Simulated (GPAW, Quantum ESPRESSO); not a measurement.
# P (Cmce): the P K absorption edge, part 2 of 4

Do two independent programs agree on the P K edge of P (Cmce)? The same cell and functional are run with XSpectra and with GPAW.

Quantum ESPRESSO 7.5 and GPAW 26.7.0; core-hole supercells, plane-wave PAW LDA.

So far. Step 2 (Ground state of the crystal (Quantum ESPRESSO)): The mesh shows no gap, so the system is treated as a metal and the core electron is put at the Fermi level (neutral cell). Step 3 (Spectrum without a core hole, P atom 1 (Quantum …): Main maxima below 24 eV (height): 2.5 eV (1.76), 6.6 eV (1.06), 7.6 eV (0.99), 12.7 eV (1.02), 16.6 eV (1.02) and 19.8 eV (1.01). A K edge sees empty p states on the absorber.

**6. The atom with a core hole (Quantum ESPRESSO)**

Level of this step: all-electron atom with a core hole and its PAW potential, LDA, scalar-relativistic (Quantum ESPRESSO).

The final state has one core electron fewer, so a PAW data set is made for an atom with that hole.

P.lda-nl-kjpaw-1sch.ld1.in reads:

```
&input
   title='P', zed=15., rel=1, iswitch=3, dft='PZ',
   config='1s1 2s2 2p6 3s2 3p4 3d-1'
/
&inputp
   file_pseudopw='P.lda-nl-kjpaw-1sch.UPF', author='',
   lpaw=.true.,
   pseudotype=3,
   lloc=2,
   which_augfun='PSQ',
   rmatch_augfun_nc=.true.,
   nlcc=.true.,
   new_core_ps=.true.,
   rcore=1.5,
   tm=.true.,
   zval=6,
   lgipaw_reconstruction=.true., use_paw_as_gipaw=.true.
/
5
3S  1  0  2.00  0.00  1.50  1.80  0.0
3S  1  0  0.00  6.00  1.50  1.80  0.0
3P  2  1  4.00  0.00  1.50  1.80  0.0
3P  2  1  0.00  3.00  1.50  1.80  0.0
3D  3  2  0.00  1.50  1.70  1.70  0.0
```

Started as:

```console
$ ld1.x < P.lda-nl-kjpaw-1sch.ld1.in > P.lda-nl-kjpaw-1sch.ld1.out
```

The program printed:

```text
     [... banner and references ...]
PAW data will be used for GIPAW calculation
     --------------------------- All-electron run ----------------------------

     P
     scalar relativistic calculation

     atomic number is 15.00
     dft =PZ   lsd =0 sic =0 latt =0  beta=0.20 tr2=1.0E-14
     Exchange-correlation= PZ
                           (   1   1   0   0   0   0   0)
     mesh =1147 r(mesh) = 101.18493 a.u. xmin = -7.00 dx = 0.01250
     1 Ry =  13.60569312 eV, c = 137.03599908

     n l     nl                  e(Ry)          e(Ha)          e(eV)
     1 0     1S 1( 1.00)      -163.7763       -81.8882     -2228.2904
     2 0     2S 1( 2.00)       -14.8220        -7.4110      -201.6636
     2 1     2P 1( 6.00)       -11.5412        -5.7706      -157.0255
[...]
final scf error:  6.1E-15 reached in  27 iterations

     Etot =    -523.851465 Ry,    -261.925733 Ha,   -7127.362277 eV

     Ekin =     524.435591 Ry,     262.217796 Ha,    7135.309719 eV
     Encl =   -1280.050282 Ry,    -640.025141 Ha,  -17415.971312 eV
     Eh   =     268.339710 Ry,     134.169855 Ha,    3650.947742 eV
     Exc  =     -36.576485 Ry,     -18.288242 Ha,    -497.648426 eV

     normalization and overlap integrals

     s(1S/1S) =  1.000000  <r> =   0.1019  <r2> =    0.0139  r(max) =   0.0667
     s(1S/2S) = -0.000983
     s(1S/3S) = -0.000305
     s(2S/2S) =  1.000000  <r> =   0.4946  <r2> =    0.2911  r(max) =   0.4033
     s(2S/3S) = -0.000162
     s(2P/2P) =  1.000000  <r> =   0.4452  <r2> =    0.2476  r(max) =   0.3261
     s(2P/3P) = -0.000118
     s(3S/3S) =  1.000000  <r> =   1.7332  <r2> =    3.5039  r(max) =   1.4433
     s(3P/3P) =  1.000000  <r> =   2.0637  <r2> =    5.1366  r(max) =   1.5951

[...]
final scf error:  6.1E-15 reached in  27 iterations

     Etot =    -523.851465 Ry,    -261.925733 Ha,   -7127.362277 eV

     Ekin =     524.435591 Ry,     262.217796 Ha,    7135.309719 eV
     Encl =   -1280.050282 Ry,    -640.025141 Ha,  -17415.971312 eV
     Eh   =     268.339710 Ry,     134.169855 Ha,    3650.947742 eV
     Exc  =     -36.576485 Ry,     -18.288242 Ha,    -497.648426 eV

     normalization and overlap integrals

     s(1S/1S) =  1.000000  <r> =   0.1019  <r2> =    0.0139  r(max) =   0.0667
     s(1S/2S) = -0.000983
     s(1S/3S) = -0.000305
     s(2S/2S) =  1.000000  <r> =   0.4946  <r2> =    0.2911  r(max) =   0.4033
     s(2S/3S) = -0.000162
     s(2P/2P) =  1.000000  <r> =   0.4452  <r2> =    0.2476  r(max) =   0.3261
     s(2P/3P) = -0.000118
     s(3S/3S) =  1.000000  <r> =   1.7332  <r2> =    3.5039  r(max) =   1.4433
     s(3P/3P) =  1.000000  <r> =   2.0637  <r2> =    5.1366  r(max) =   1.5951

     ------------------------ End of All-electron run ------------------------

     ---------------------- Testing the pseudopotential ----------------------

     P
     scalar relativistic calculation

     atomic number is 15.00   valence charge is  6.00
     dft = SLA  PZ   NOGX NOGC   lsd =0 sic =0 latt =0  beta=0.20 tr2=1.0E-14
     mesh =1147 r(mesh) = 101.18493 xmin = -7.00 dx = 0.01250

     n l     nl             e AE (Ry)        e PS (Ry)    De AE-PS (Ry)
     1 0     3S   1( 2.00)       -1.21171       -1.21172        0.00000
     2 1     3P   1( 4.00)       -0.53096       -0.53096        0.00000

     eps = 6.0E-15  iter =  3

     Etot =    -523.851465 Ry,    -261.925733 Ha,   -7127.362277 eV
     Etotps =   -51.540370 Ry,     -25.770185 Ha,    -701.242461 eV

     Ekin =      26.292594 Ry,      13.146297 Ha,     357.728964 eV
     Encl =     -58.025699 Ry,     -29.012850 Ha,    -789.479861 eV
     Ehrt =      16.769217 Ry,       8.384609 Ha,     228.156827 eV
     Ecxc =     -36.576482 Ry,     -18.288241 Ha,    -497.648392 eV
     (Ecc =      -0.385218 Ry,      -0.192609 Ha,      -5.241152 eV)

     ---------------------- End of pseudopotential test ----------------------
```

The job ended after 0.7 s (1 MPI rank of Arm Neoverse V1, shared host; peak memory 0.12 GiB).

Removing the core electron and adding it to the valence shell costs the free atom 2145.9 eV.

**7. Supercell with XCH, P atom 1 (Quantum ESPRESSO)**

The holes are 5.5 Å apart. The excited electron is kept in the cell, where it fills the lowest empty states and screens the hole.

scf.in reads:

```
&control
   calculation='scf', prefix='x', pseudo_dir='../pp', outdir='tmp', tprnfor=.true.
/
&system
   ibrav=0, nat=8, ntyp=2, nbnd=25
   ecutwfc=40, ecutrho=220
   occupations='smearing', smearing='mv', degauss=0.015
/
&electrons
   conv_thr=8.0e-08, electron_maxstep=120
   mixing_beta=0.5
/
ATOMIC_SPECIES
P0 1.0 P.lda-nl-kjpaw-1sch.UPF
P 1.0 P.lda-nl-kjpaw.UPF
CELL_PARAMETERS angstrom
  3.31640000 0.00000000 4.37930000
  -3.31640000 0.00000000 4.37930000
  1.65820000 -5.24200000 0.00000000
ATOMIC_POSITIONS crystal
P0   0.51047000 0.90885000 0.79676000
P    0.01047000 0.40885000 0.79676000
P    0.90885000 0.01047000 0.20324000
P    0.40885000 0.51047000 0.20324000
P    0.48953000 0.09115000 0.20324000
P    0.98953000 0.59115000 0.20324000
P    0.09115000 0.98953000 0.79676000
P    0.59115000 0.48953000 0.79676000
K_POINTS automatic
5 5 5 0 0 0
```

Started as:

```console
$ OMP_NUM_THREADS=1 mpirun --oversubscribe --bind-to none -np 4 pw.x -nk 4 -in scf.in > scf.out
```

The program printed:

```text
     [... banner and references ...]
[banner, memory and clock lines left out]
G-vector sticks info

     bravais-lattice index     =            0
     lattice parameter (alat)  =      10.3809  a.u.
     unit-cell volume          =    1027.5317 (a.u.)^3
     number of atoms/cell      =            8
     number of atomic types    =            2
     number of electrons       =        41.00
     number of Kohn-Sham states=           25
     kinetic-energy cutoff     =      40.0000  Ry
     charge density cutoff     =     220.0000  Ry
     scf convergence threshold =      8.0E-08
     mixing beta               =       0.5000
     number of iterations used =            8  plain     mixing
     Exchange-correlation= SLA  PZ   NOGX NOGC
                           (   1   1   0   0   0   0   0)

     celldm(1)=  10.380907  celldm(2)=   0.000000  celldm(3)=   0.000000
     celldm(4)=   0.000000  celldm(5)=   0.000000  celldm(6)=   0.000000

     crystal axes: (cart. coord. in units of alat)
               a(1) = (   0.603713   0.000000   0.797202 )
               a(2) = (  -0.603713   0.000000   0.797202 )
               a(3) = (   0.301856  -0.954247   0.000000 )

     reciprocal axes: (cart. coord. in units 2 pi/alat)
               b(1) = (  0.828208  0.261987  0.627194 )
               b(2) = ( -0.828208 -0.261987  0.627194 )
               b(3) = (  0.000000 -1.047947  0.000000 )

     ../pp/P.lda-nl-kjpaw-1sch.UPF
     Pseudo is Projector augmented-wave + core cor, Zval =  6.0
     Shape of augmentation charge: PSQ
     Using radial grid of 1147 points,  4 beta functions with:
                l(1) =   0
                l(2) =   0
[...]
Davidson diagonalization with overlap
     ethr =  1.41E-09,  avg # of iterations =  5.3

     total energy              =    -424.65187941 Ry
     estimated scf accuracy    <       0.00000014 Ry

     iteration #  9     ecut=    40.00 Ry     beta= 0.50
     Davidson diagonalization with overlap
     ethr =  3.29E-10,  avg # of iterations =  2.9

     End of self-consistent calculation

          k = 0.0000 0.0000 0.0000 (  4417 PWs)   bands (ev):

    -8.9352  -6.2933  -5.2674  -5.0534  -3.3528  -3.1155  -2.3830   0.0976
     1.0264   1.3766   1.5482   1.8537   2.3696   2.5747   3.0338   4.2657
     4.5882   4.8787   5.4725   5.9718   7.7630   8.1438   8.7882   8.9980
     9.0218

     [... bands of 62 further k-points ...]

     the Fermi energy is     7.7358 ev

!    total energy              =    -424.65187941 Ry
     total all-electron energy =     -5298.230680 Ry
     estimated scf accuracy    <       0.00000003 Ry
     smearing contrib. (-TS)   =      -0.00109112 Ry
     internal energy E=F+TS    =    -424.65078829 Ry

     The total energy is F=E-TS. E is the sum of the following terms:
     one-electron contribution =      18.90636382 Ry
     hartree contribution      =      12.53953557 Ry
     xc contribution           =     -35.57779408 Ry
     ewald contribution        =    -110.56521840 Ry
     one-center paw contrib.   =    -309.95367520 Ry

     convergence has been achieved in   9 iterations

     Forces acting on atoms (cartesian axes, Ry/au):

     atom    1 type  1   force =    -0.00120636    0.00216997    0.02107571
     atom    2 type  2   force =     0.00039439    0.00487872    0.01875106
     atom    3 type  2   force =     0.00342668   -0.00893589    0.01137768
[...]
atom    7 type  2   force =    -0.01844861    0.01536314   -0.02610200
     atom    8 type  2   force =     0.01998830    0.01372970   -0.02947074

     Total force =     0.065751     Total SCF correction =     0.000217

     XML data file, charge density, pseudopotentials, collected wavefunctions
```

The job ended after 41 s (4 MPI ranks; peak memory 0.11 GiB; 2.7 min of CPU time).

Energy with the hole: -72086.101 eV, cores included.

**8. Spectrum with XCH, P atom 1 (Quantum ESPRESSO)**

The Lanczos recursion gives the spectrum without computing empty bands; each polarisation needs a run of its own on the full k mesh. xe0 is set between filled and empty states, and states below it are cut, here at the Fermi level, which holds the excited electron. The file of filecore holds the core orbital, taken from the hole-free data set.

xspectra.in reads:

```
&input_xspectra
   calculation='xanes_dipole', edge='K'
   prefix='x', outdir='tmp', xiabs=1, xe0=7.7358
   xonly_plot=.false., x_save_file='xanes.sav'
   xniter=3000, xcheck_conv=20, xerror=0.005
   xcoordcrys=.false., xepsilon(1)=1, xepsilon(2)=0, xepsilon(3)=0
/
&plot
   xnepoint=413, xemin=-10, xemax=45, terminator=.true., cut_occ_states=.true.
   xgamma=0.4
/
&pseudos
   filecore='../P.wfc'
/
&cut_occ
   cut_desmooth=0.1, cut_stepl=0.05, cut_stepu=0.05, cut_ierror=1e-5
/
6 6 6 0 0 0
```

xspectra_1.in, as its differences from xspectra.in of step 8:

```diff
@@ -5,3 +5,3 @@
    xniter=3000, xcheck_conv=20, xerror=0.005
-   xcoordcrys=.false., xepsilon(1)=1, xepsilon(2)=0, xepsilon(3)=0
+   xcoordcrys=.false., xepsilon(1)=0, xepsilon(2)=1, xepsilon(3)=0
 /
```

xspectra_2.in, as its differences from xspectra_1.in of step 8:

```diff
@@ -5,3 +5,3 @@
    xniter=3000, xcheck_conv=20, xerror=0.005
-   xcoordcrys=.false., xepsilon(1)=0, xepsilon(2)=1, xepsilon(3)=0
+   xcoordcrys=.false., xepsilon(1)=0, xepsilon(2)=0, xepsilon(3)=1
 /
```

Started as:

```console
$ OMP_NUM_THREADS=1 mpirun --oversubscribe --bind-to none -np 4 xspectra.x -nk 4 -in xspectra.in > xspectra.out
```

The program printed:

```text
     [... banner and references ...]
Reading input_file

     calculation: xanes_dipole

     xepsilon  [cartesian coordinates]:   1.000000   0.000000   0.000000

     xonly_plot: FALSE
        => complete calculation: Lanczos + spectrum plot

     filecore (core-wavefunction file): ../P.wfc

     main plot parameters:
        cut_occ_states: TRUE
        gamma_mode:  constant
        -> using xgamma [eV]:  0.40
        xemin [eV]: -10.00
        xemax [eV]:  45.00
        xnepoint:  413
        xe0 [eV]:   7.735800 (energy zero read in input file)

     WARNING: variable ef_r is obsolete

                      Reading SCF save directory: x.save

     tmp/x.save/

     Exchange-correlation= PZ
                           (   1   1   0   0   0   0   0)

     G-vector sticks info

                           Getting the Fermi energy

     From SCF save directory:
        ehomo [eV]:    8.0958 (highest occupied level)
        elumo [eV]:    8.1066 (lowest occupied level)
        ef    [eV]:    8.0958

     -> ef (in eV) will be written in x_save_file

                           Energy zero of the spectrum

     -> ef will NOT be used as energy zero of the spectrum
       (because xe0 read in input file)

     G-vector sticks info

     bravais-lattice index     =            0
     lattice parameter (alat)  =      10.3809  a.u.
     unit-cell volume          =    1027.5317 (a.u.)^3
     number of atoms/cell      =            8
     number of atomic types    =            2
     number of electrons       =        41.00
     number of Kohn-Sham states=           25
     kinetic-energy cutoff     =      40.0000  Ry
     charge density cutoff     =     220.0000  Ry
     Exchange-correlation= PZ
                           (   1   1   0   0   0   0   0)

     celldm(1)=  10.380907  celldm(2)=   0.000000  celldm(3)=   0.000000
     celldm(4)=   0.000000  celldm(5)=   0.000000  celldm(6)=   0.000000

     crystal axes: (cart. coord. in units of alat)
               a(1) = (   0.603713   0.000000   0.797202 )
               a(2) = (  -0.603713   0.000000   0.797202 )
               a(3) = (   0.301856  -0.954247   0.000000 )

     reciprocal axes: (cart. coord. in units 2 pi/alat)
               b(1) = (  0.828208  0.261987  0.627194 )
               b(2) = ( -0.828208 -0.261987  0.627194 )
               b(3) = (  0.000000 -1.047947  0.000000 )

     ../pp/P.lda-nl-kjpaw-1sch.UPF
     Pseudo is Projector augmented-wave + core cor, Zval =  6.0
     Shape of augmentation charge: PSQ
     Using radial grid of 1147 points,  4 beta functions with:
                l(1) =   0
                l(2) =   0
                l(3) =   1
                l(4) =   1
     Q(r) pseudized with 0 coefficients

     ../pp/P.lda-nl-kjpaw.UPF
     Pseudo is Projector augmented-wave + core cor, Zval =  5.0
     Shape of augmentation charge: PSQ
     Using radial grid of 1147 points,  4 beta functions with:
                l(1) =   0
                l(2) =   0
                l(3) =   1
                l(4) =   1
     Q(r) pseudized with 0 coefficients

     atomic species   valence    mass     pseudopotential
     P0                6.00     1.00000     P ( 1.00)
     P                 5.00     1.00000     P ( 1.00)

     No symmetry found

   Cartesian axes

     site n.     atom                  positions (alat units)
         1        P0     tau(   1) = (  -0.0000000  -0.7603055   1.1314844  )
         2        P      tau(   2) = (   0.0000000  -0.7603055   0.3342827  )
         3        P      tau(   3) = (   0.6037129  -0.1939411   0.7328836  )
         4        P      tau(   4) = (  -0.0000000  -0.1939411   0.7328836  )
         5        P      tau(   5) = (   0.3018565  -0.1939411   0.4629191  )
         6        P      tau(   6) = (   0.3018565  -0.1939411   1.2601209  )
         7        P      tau(   7) = (  -0.3018565  -0.7603055   0.8615200  )
         8        P      tau(   8) = (   0.3018565  -0.7603055   0.8615200  )

     number of k points=   216  Marzari-Vanderbilt smearing, width (Ry)=  0.0150

     Number of k-points >= 100: set verbosity='high' to print them.

     Dense  grid:    56731 G-vectors     FFT dimensions: (  50,  50,  50)

     Smooth grid:    35135 G-vectors     FFT dimensions: (  45,  45,  45)

     The potential is recalculated from file :
     tmp/x.save/charge-density

     Starting wfcs are   32 atomic wfcs
     Checking if some PAW data can be deallocated...

               Reading core wavefunction file for the absorbing atom

     ../P.wfc successfully read

                              Attributing the PAW radii
                     for the absorbing atom [units: Bohr radius]

        PAW proj 1: r_paw(l= 0)= 2.70  (1.5*r_cut)
        PAW proj 2: r_paw(l= 0)= 2.70  (1.5*r_cut)
        PAW proj 3: r_paw(l= 1)= 2.70  (1.5*r_cut)
        PAW proj 4: r_paw(l= 1)= 2.70  (1.5*r_cut)

        NB: The calculation will not necessary use all these r_paw values.
            - For a edge in the electric-dipole approximation,
              only the r_paw(l=1) values are used.
            - For a K edge in the electric-quadrupole approximation,
              only the r_paw(l=2) values are used.

            - For a L2 or L3 edge in the electric-quadrupole approximation,

              all projectors (s, p and d) are used.

                          Starting XANES calculation
                     in the electric dipole approximation

     Method of calculation based on the Lanczos recursion algorithm
        - STEP 1: Construction of a kpoint-dependent Lanczos basis,
          in which the Hamiltonian is tridiagonal (each 'iter'
          corresponds to the calculation of one more Lanczos vector)
        - STEP 2: Calculation of the cross-section as a continued fraction
          averaged over the k-points.

     ... Begin STEP 1 ...

        Radial transition matrix element(s) used in the calculation of the
        initial vector of the Lanczos basis (|tilde{phi}_abs> normalized)
        | For PAW proj. (l=1) #1: radial matrix element =   0.021368890
        | For PAW proj. (l=1) #2: radial matrix element =   0.030842589

NB: the    54 k-point are not all listed below because npool=  4
        |-------------------------------------------------------------
        ! k-point #     1:  ( 0.0000,  0.0000,  0.0000),  0.0093,   1
        |-------------------------------------------------------------
 okvan= T
        |   Norm of the initial Lanczos vector: 0.20784741E-01
        |   Estimated error at iter     20:   1.00576880
        |   Estimated error at iter     40:   0.45089985
        |   Estimated error at iter     60:   0.35711854
        |   Estimated error at iter     80:   0.15030596
        |   Estimated error at iter    100:   0.11122392
[...]
!   => CONVERGED at iter    320 with error=  0.00350658
        |-------------------------------------------------------------
        ! k-point #     2:  ( 0.0000, -0.1747,  0.0000),  0.0093,   1
        |-------------------------------------------------------------
 okvan= T
        |   Norm of the initial Lanczos vector: 0.20784605E-01
[...]
!   => CONVERGED at iter    380 with error=  0.00376587
        |-------------------------------------------------------------
     [... 51 further k-points ...]
        ! k-point #    54:  (-0.1380, -0.9170,  0.3136),  0.0093,   1
        |-------------------------------------------------------------
 okvan= T
        |   Norm of the initial Lanczos vector: 0.20783935E-01
[...]
|   Estimated error at iter    380:   0.00711438
        |   Estimated error at iter    400:   0.00765890
        |   Estimated error at iter    420:   0.00726372
        !   => CONVERGED at iter    440 with error=  0.00350615

     Results of STEP 1 successfully written in x_save_file
     x_save_file name:
     ->  xanes.sav
     x_save_file version:  2

     ... End STEP 1 ...

     ... Begin STEP 2 ...

     The spectrum is calculated using the following parameters:
        xe0 [eV]:    7.7358
        the occupied states are elimintate from the spectrum
        xemin [eV]: -10.00
        xemax [eV]:  45.00
        xnepoint:  413
        constant broadening parameter [eV]:    0.400
        Core level energy [eV]:  -2146.
         (from electron binding energy of neutral atoms in X-ray data booklet)

     Cross-section successfully written in xanes.dat

     ... End STEP 2 ...

                                END JOB XSpectra
```

Run time: 4 min. Hardware: 4 MPI ranks; peak memory 0.08 GiB.

The P K spectrum, P atom 1, excited-electron core hole (neutral cell) (energy from the energy zero of the input (xe0, at the border of filled and empty states); intensity scaled to a mean of 1 over the first 20 eV; the points at xe0, where the cut of filled states can leave a spike, are interpolated; polarised curves are means over the symmetry-equivalent atoms):

```
E (eV)  isotropic  ε ∥ x  ε ∥ y  ε ∥ z
  -2.0       0.11   0.12   0.09   0.11
  -0.5       0.46   0.54   0.39   0.44
   1.0       2.13   2.40   1.88   2.12
   2.5       1.42   1.47   1.31   1.48
   4.0       0.97   1.11   0.89   0.92
   5.5       0.77   0.68   0.80   0.82
   7.0       0.76   0.73   0.82   0.74
   8.5       0.73   0.75   0.75   0.69
  10.0       0.93   0.88   0.95   0.94
  11.5       0.94   0.98   0.94   0.89
  13.0       0.86   0.89   0.84   0.86
  14.5       0.86   0.85   0.79   0.94
  16.0       0.98   1.04   0.84   1.06
  17.5       0.83   0.82   0.93   0.75
  19.0       0.89   0.94   0.97   0.77
  20.5       0.78   0.83   0.77   0.74
  22.0       0.79   0.81   0.74   0.82
  23.5       0.67   0.64   0.65   0.72
  25.0       0.66   0.64   0.59   0.76
  26.5       0.65   0.67   0.59   0.70
  28.0       0.51   0.52   0.50   0.51
  29.5       0.57   0.62   0.60   0.51
  31.0       0.61   0.56   0.65   0.61
```

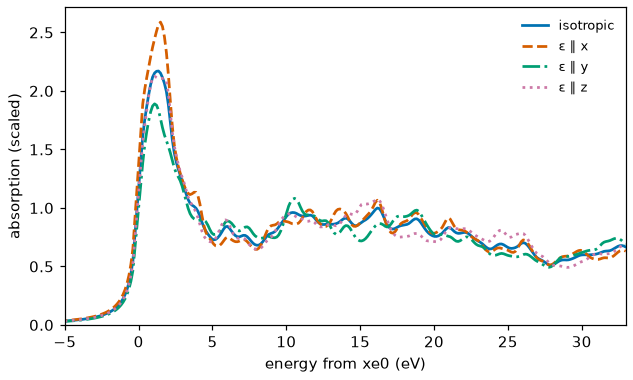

The P K edge, P atom 1, excited-electron core hole (neutral cell): main maxima at 1.3, 10.4 and 16.2 eV.

Main maxima below 24 eV (height): 1.3 eV (2.17), 6.0 eV (0.84), 10.4 eV (0.96), 14.0 eV (0.91), 16.2 eV (1.00) and 18.8 eV (0.91). 

The total-energy difference is 2148.12 eV. One term is added: -15.84 eV, since the hole is spin-paired here and a spin-polarised one costs that much less in the free atom (computed apart). The photon energy is then 2132.28 eV. The functional leaves an error in such absolute values: in the free atom LDA prices this hole 8.5 eV below PBE (computed apart), and PBE is itself good to a few eV.

(Part 2 of 4 ends here.)

[Banner, clock and machine lines of the logs are left out without a mark of their own.]

[Logs are printed without paths, hosts, clocks, repeated set-up lines and the standing remarks that a program may print on its own settings, such as how far it seeks lower states.]

[Hosts, paths, dates, database ids (printed as entryN), source tags and the programs' standing remarks are cut or masked in the printed files.]

[Lists of maxima count a maximum above −3 eV only where it reaches 4 % of the highest in the window and stands out from its surroundings by 2 % of it (1.5 % where it reaches 55 %); shoulders and weaker maxima are passed over, and of the rest the first, up to two pre-edge ones and the few strongest are named.]
